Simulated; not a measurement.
## Ga2SO (model structure): second-harmonic generation and kin

How strongly does Ga2SO (model structure) double the frequency of light? The cell was made here by substitution or stacking, whether or not such a phase is known.

Main program and level: unnamed code; DFT, PBE, plane-wave PAW, default files, scalar-relativistic, independent-particle optical response without local fields.

## Step 1: The starting structure

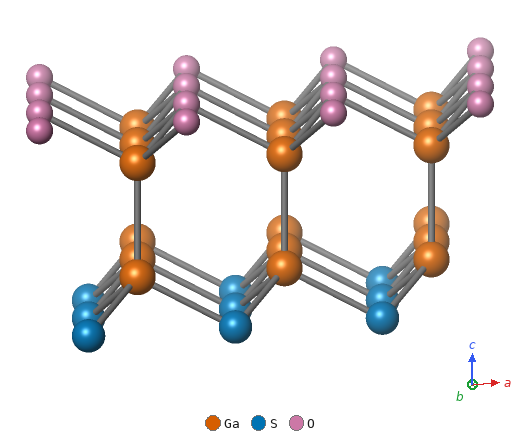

The starting structure, seen nearly edge on (gallium orange, sulfur blue, oxygen pink). 3×3×1 cells are drawn. Bonds to atoms that aren't drawn are left out. Some periodic images of atoms are drawn too.

The cell holds 4 atoms: 2 Ga, 1 S and 1 O. Cell: a = 3.325 Å, b = 3.325 Å, c = 32.229 Å, α = 90.0°, β = 90.0°, γ = 60.0°. The S of the upper face replaced by O in a single layer of GaS. Vacuum lies along c. The height across the vacuum is the one that the program set for its solve, not the one typed.

## Step 2: Relaxation

Spectra hang on bond lengths, so the cell is first brought to its minimum.

This step: DFT, PBE, plane-wave PAW, default files, scalar-relativistic, relaxation.

input.yaml reads:

```yaml
crystal:
  lattice:
    - [3.32504061, 0.0, 0.0]
    - [1.66252031, 2.87956963, 0.0]
    - [0.0, 0.0, 20.56739631]
  atoms:
    - { symbol: Ga, position: [0.66666667, 0.66666667, 0.55464821] }
    - { symbol: Ga, position: [0.66666667, 0.66666667, 0.44535179] }
    - { symbol: S, position: [0.33333333, 0.33333333, 0.39754954] }
    - { symbol: O, position: [0.0, 0.0, 0.60245046] }
  periodic: [true, true, false]
kpoints:
  mp_grid: { grid: [9, 9, 1] }
scf:
  occupations: { method: fermi_dirac, width: 0.05 }
hamiltonian:
  xc: pbe
  pseudopotentials: { kind: paw }
output:
  forces: true
  stress: true
relax:
  f_tol: 0.02
  max_steps: 50
  cell: {}
```

Started as:

```console
$ dft run input.yaml --threads 4 --pin off --max-ram 8192MiB --backend cpu --events-out ev --progress --plain --runs-dir out
```

Numbers of over 12 decimals in the logs are rounded to 6 here.

The program printed:

```text
[...]
cell:  # Å, volume = 318.0061 Å³
    - [3.375453, -2.930518349693276e-9, 0]
    - [1.687726, 2.923228, 0]
    - [0, 0, 32.228557]
  atoms:
    - { symbol: Ga, position: [0.666667, 0.666667, 0.362529] }
    - { symbol: Ga, position: [0.666667, 0.666667, 0.285471] }
    - { symbol: S, position: [0.333333, 0.333333, 0.248243] }
    - { symbol: O, position: [-2.422550403003085e-19, -1.4708403167720014e-17, 0.380102] }
[key lines of the parts left out:]
SCF converged after 7 iterations
Free energy (F): -9036.743265 eV
Fermi energy:    -5.359744 eV
P = ½ c Tr σ = 0.0071 N/m
```

The job ended after 16 s (4 threads of AMD EPYC 7R13 (Zen 3), shared host; peak memory 0.65 GiB).

With the open boundary the program solves in a cell lengthened to 32.2 Å along the normal; volumes below are of that cell.

Relaxation path:

| step | energy less that of the first step (eV) | largest force component (eV/Å) | volume (Å³) |
| --- | --- | --- | --- |
| 1 | 0.0000 | 5.2319 | 308.58 |
| 2 | -1.1200 | 1.0137 | 321.70 |
| 3 | -1.1851 | 0.2376 | 317.50 |
| 4 | -1.1880 | 0.0504 | 317.50 |
| 5 | -1.1881 | 0.0035 | 317.69 |
| 6* | -1.1912 | 0.0036 | 317.69 |
| 7 | -1.1912 | 0.0006 | 318.01 |
| 8* | -1.1913 | 0.0006 | 318.01 |

Relaxation steps marked * repeat the geometry before them on a plane-wave basis chosen anew for their cell, so energy and pressure can jump there.

Forces are held to the 6 operations that the run works with; a distortion that breaks them can't arise in this run.

| cell as run | before | after | change |
| --- | --- | --- | --- |
| a (Å) | 3.325 | 3.375 | +1.5 % |
| b (Å) | 3.325 | 3.375 | +1.5 % |

The atoms that moved most (Å, along periodic axes as changes of fractional coordinates times the final cell, across vacuum about the mean position):

| atom | dx | dy | dz | length |
| --- | --- | --- | --- | --- |
| Ga1 | 0.000 | 0.000 | 0.276 | 0.276 |
| S3 | 0.000 | 0.000 | -0.176 | 0.176 |
| O4 | 0.000 | 0.000 | -0.141 | 0.141 |
| Ga2 | 0.000 | 0.000 | 0.041 | 0.041 |

The relaxation ends with a largest force component of 5.7e-4 eV/Å.

## Step 3: Ground state and bands

First the ground state: is it a metal or has it a gap?

This step: DFT, PBE, plane-wave PAW, default files, scalar-relativistic, ground state.

input.yaml reads:

```yaml
crystal:
  lattice:
    - [3.3754525821, -2.9e-09, 0.0]
    - [1.6877262936, 2.9232276839, 0.0]
    - [0.0, 0.0, 32.2285568518]
  atoms:
    - { symbol: Ga, position: [0.6666666667, 0.6666666667, 0.3625294122] }
    - { symbol: Ga, position: [0.6666666667, 0.6666666667, 0.2854713962] }
    - { symbol: S, position: [0.3333333333, 0.3333333333, 0.2482432811] }
    - { symbol: O, position: [0.0, 0.0, 0.3801020035] }
  periodic: [true, true, false]
kpoints:
  mp_grid: { grid: [9, 9, 1] }
  band_path:
    path:
      - [0.0, 0.0, 0.0]
      - [0.0, -0.5, 0.0]
      - [0.33333333, -0.33333333, 0.0]
      - [0.0, 0.0, 0.0]
    npoints: 20
scf:
  occupations: { method: fermi_dirac, width: 0.05 }
  n_extra_bands: 8
hamiltonian:
  xc: pbe
  pseudopotentials: { kind: paw }
output:
  forces: true
  stress: true
  populations: true
  write_bands: true
  write_density: true
  write_potential: true
  elf: true
  volumetric_format: npy
```

The program printed:

```text
[...]
Crystal: 4 atoms, lattice volume = 318.006 Å³
Basis set: ecut = 420 eV, 6263 PW (Γ), exchange–correlation on 48×48×432 points (8 copies of the dense FFT grid, shifted against one another)
Bands: 27, of which v1, the nominal top of the filled ones, is band 19 counted from 1 (18 counted from 0)
[...]
k-points: 12 of 81 (time reversal used)
[...]
SCF 1 converged in 10 iterations: F = -9036.743264 eV  dr2 = 1.03e-8
[...]
SCF converged after 10 iterations
[...]
Free energy (F): -9036.743264 eV
[...]
Fermi energy:    -5.359696 eV
[...]
```

It took 8.7 s on 4 threads; peak memory 0.79 GiB; 32 s of CPU time.

Read-outs, printed or worked out from the files:

```
free energy                  : -9036.7433 eV
Fermi energy                 : -5.360 eV
gap by band count            : 1.378 eV
electrons                    : 38
symmetry operations          : 6
gap on the path              : 1.378 eV
least direct gap on the path : 1.378 eV
```

There is a gap, 1.38 eV on the path.

## Step 4: Spectrum

The spectrum is a sum over vertical transitions between filled and empty bands at the fixed density, so many empty bands are needed.

This step: DFT, PBE, plane-wave PAW, default files, scalar-relativistic, independent-particle optical response without local fields.

input.yaml, the sections that differ from step 3:

```yaml
kpoints:
  mp_grid: { grid: [9, 9, 1] }
scf:
  occupations: { method: fixed }
output:
  optics:
    e_range: [0, 10]
    de: 0.05
    sigma: 0.1
    nscf_kmesh: { grid: [18, 18, 1] }
    bands: { spectra_wanted_up_to: 10 }
# crystal, hamiltonian: as in step 3
```

The program printed:

```text
[...]
Crystal: 4 atoms, lattice volume = 318.006 Å³
Basis set: ecut = 420 eV, 6263 PW (Γ)
Bands: 23, of which v1, the nominal top of the filled ones, is band 19 counted from 1 (18 counted from 0)
Symmetry: 6 space group operations
[...]
k-points: 12 of 81 (time reversal used)
[...]
SCF iter   1: F=—  HF=-9036.747223 eV  |F-HF|=—  |Δ(HF+E_count)|=         —  Δρ=1.89e-3  dr2=4.28e-2  ethr=1.77e-3  ⟨swp⟩=6.3  Hψ=1378  notcnv=0  defer=23
[...]
SCF iter  12: F=-9036.743299 eV  HF=-9036.743299 eV  |F-HF|=0.00e0  |Δ(HF+E_count)|=  1.20e-10  Δρ=2.87e-8  dr2=2.13e-12  ethr=1.00e-12  ⟨swp⟩=13.2  Hψ=1447  notcnv=0
SCF 1 converged in 12 iterations: F = -9036.743299 eV  dr2 = 2.13e-12
[...]
NSCF: frozen V_eff on 37 k-points
[...]
output.optics: what the bands over the 45 summed would add to eps1, eps2 and the energy-loss function is held between a lower and an upper bound (9 Lanczos steps). eps1, eps2 and their loss function (loss_summed_bands) are given on every row as the summed bands alone make them. Along an axis, on a row where the two bounds hold the loss function to about 1 % of the greater of itself and 0.5 % of |1/eps|, its cell (loss_completed) is given, with the completed eps1 and eps2 that it is formed of (a cell that is left empty reads nan in the table and null in the record). The two bounds hold it so along every axis on all 201 rows up to 10.000 eV. [rest of the remark cut]
SCF converged after 12 iterations
Free energy (F): -9036.743299 eV
[...]
Internal energy: -9036.743299 eV  (E = F + TS)
E sigma→0 (E₀):  -9036.743299 eV
Fermi energy:    -6.068214 eV
[...]
--- Band table (eV; the first three rows and the last of 12) ---
  k-point 0: bands = [... 15 lower, -8.6767, -7.0817, -6.0682, -6.0682, -4.6903, -1.2957 (-1.2957°), -0.4541, -0.1839]
  k-point 1: bands = [... 15 lower, -8.7877, -7.0263, -6.7265, -6.2923, -4.2973, -0.8441 (-0.8442°), -0.3318, -0.0887]
  k-point 2: bands = [... 15 lower, -9.0573, -8.4992, -6.7828, -6.3840, -3.5161, -1.5737, -0.5574, 0.3494]
  k-point 11: bands = [... 15 lower, -10.0960, -8.3358, -8.0328, -6.9917, -2.7113, -1.8449, -1.5772, 0.5035]
  ° read free of the cell's end (the report's vacuum.weakly_bound_levels)
```

The job ended after 44 s (4 threads; peak memory 1.3 GiB).

In the SCF lines HF is the Harris–Foulkes energy and dr2 the Hartree energy of the density residual, in eV; the loop may stop once dr2 is under the threshold and the program's other checks hold. Hψ counts applications of the Hamiltonian.

This step gave:

| Property | Result |
| --- | --- |
| static polarisability along x | 3.503 Å |
| onset (0.5 % absorbance, or the direct gap if higher) | 2.291 eV |
| strongest absorbance peak | 6.190 eV |
| peak absorbance | 25.87 % |
| least direct gap on the mesh | 1.378 eV |
| bands summed | 45 |
| spectra valid up to | 14.38 eV |
| program's estimate of the k-sum error in Im epsilon | 0.11 % |
| electrons in the f-sum | 13.67 |

The absorbance of the free sheet, E ∥ x or y has structure finer than the step of the table below, so its rows give means over 0.5 eV, whole bins alone (the curve runs from 0 to 10 eV). Peaks (eV: height): 4.20: 14.1, 6.20: 25.8.

Table of absorbance of the free sheet, E ∥ x or y by photon energy; means over each step:

| photon energy (eV) | absorbance of the free sheet, E ∥ x or y (%) |
| --- | --- |
| 1.0 | 0.00122 |
| 1.5 | 0.309 |
| 2.0 | 0.227 |
| 2.5 | 1.60 |
| 3.0 | 3.03 |
| 3.5 | 5.92 |
| 4.0 | 8.92 |
| 4.5 | 7.06 |
| 5.0 | 10.2 |
| 5.5 | 18.4 |
| 6.0 | 22.9 |
| 6.5 | 18.1 |
| 7.0 | 17.0 |
| 7.5 | 15.0 |
| 8.0 | 11.9 |
| 8.5 | 9.95 |
| 9.0 | 9.99 |
| 9.5 | 9.45 |

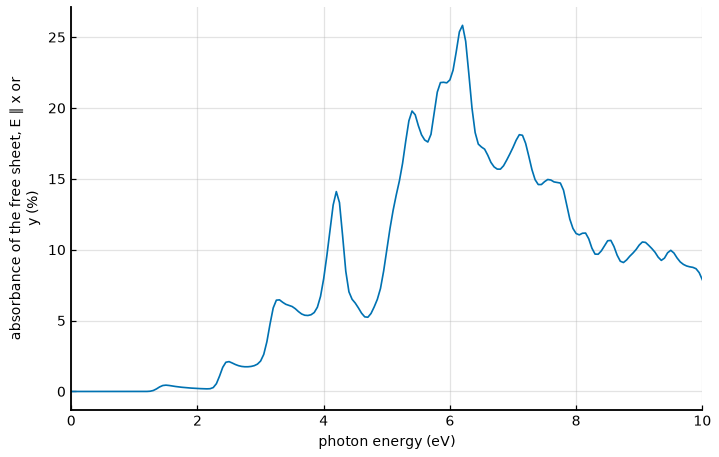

Absorbance of the free sheet, E ∥ x or y against photon energy.

## Step 5: Second-order susceptibility

The static χ(2) follows from first-order wave functions by the 2n+1 theorem, local fields included.

This step: DFT, PBE, plane-wave PAW, default files, scalar-relativistic, static second-order response by perturbation theory.

input.yaml: that of step 4 with these lines changed.

```diff
@@ -18,8 +18,3 @@
   pseudopotentials: { kind: paw }
-output:
-  optics:
-    e_range: [0, 10]
-    de: 0.05
-    sigma: 0.1
-    nscf_kmesh: { grid: [18, 18, 1] }
-    bands: { spectra_wanted_up_to: 10 }
+dielectric:
+  raman: true
```

The program printed:

```text
[...]
Crystal: 4 atoms, lattice volume = 318.006 Å³
Basis set: ecut = 420 eV, 6263 PW (Γ), exchange–correlation on 48×48×432 points (8 copies of the dense FFT grid, shifted against one another)
Bands: 23, of which v1, the nominal top of the filled ones, is band 19 counted from 1 (18 counted from 0)
[...]
k-points: 25 of 81 (irreducible under 2 space group operations, time reversal used)
[...]
SCF 1 converged in 11 iterations: F = -9036.743264 eV  dr2 = 5.52e-11
[...]
DFPT response loops at Γ: preconditioner auto → none (the input reference at scf.mixing.eps_inf says where Resta's filter doesn't serve); β = 0.50; Broyden in place of MSR1
[...]
Bands: 20, of which v1, the nominal top of the filled ones, is band 19 counted from 1 (18 counted from 0)
k-points: 171 of 648 (irreducible under 2 space group operations, time reversal used)
[...]
SCF 1 converged in 8 iterations: F = -9036.736749 eV  dr2 = 1.57e-11
[...]
SCF converged after 11 iterations
Free energy (F): -9036.743264 eV
[...]
Fermi energy:    -6.068315 eV
[...]
ε∞ (high-frequency dielectric tensor):
[...]
α∞ (the layer's polarisability for a field applied outside it; Å, Gaussian; ε∞ is over the cell's 32.229 Å):
[...]
solved inside a basis spanned on kpoints, on 18×18×2 k-points: ε∞ is read to err by 7.2e-3, Z* by 1.6e-2 e (field_mesh: kpoints solves on kpoints); Z* is corrected for what the basis lacks
[...]
```

The job ended after 13 min (4 threads; peak memory 3.4 GiB).

Numbers from this step:

```
largest chi(2) component at low energy : 20.06 nm pm/V
```

Static second-order susceptibility; symmetry ties some of these components together, cell value times cell height. Chi2, by row:

| component | χ(2) (nm·pm/V) |
| --- | --- |
| xxy | -20.06 |
| xxz | -4.14 |
| yyy | 20.06 |
| yyz | -4.14 |
| zzz | -0.12 |

## Step 6: Outcome

- gap on the path: 1.38 eV
- least direct gap on the path: 1.38 eV
- static polarisability along x: 3.50 Å
- onset (0.5 % absorbance, or the direct gap if higher): 2.29 eV
- strongest absorbance peak: 6.19 eV
- peak absorbance: 25.9 %
- largest chi(2) component at low energy (second-order susceptibility): 20.1 nm pm/V

The largest component at low energy is 20.1 nm pm/V. In the base spectrum excitons and phonon-assisted transitions are missing, and so are local fields; PBE gaps are as a rule too small, which pulls the onset down and the polarisability up. In the base run ε includes the program's bounded estimate of what the bands above those summed add. In the base run the cell is 32.2 Å high, and the in-plane polarisability is (ε − 1) times that height over 4π; a run in another cell uses its own height.

[Logs are printed without paths, hosts, clocks, repeated set-up lines and the standing remarks that a program may print on its own settings, such as how far it seeks lower states.]

[Hosts, paths, dates, database ids (printed as entryN), source tags and the programs' standing remarks are cut or masked in the printed files.]
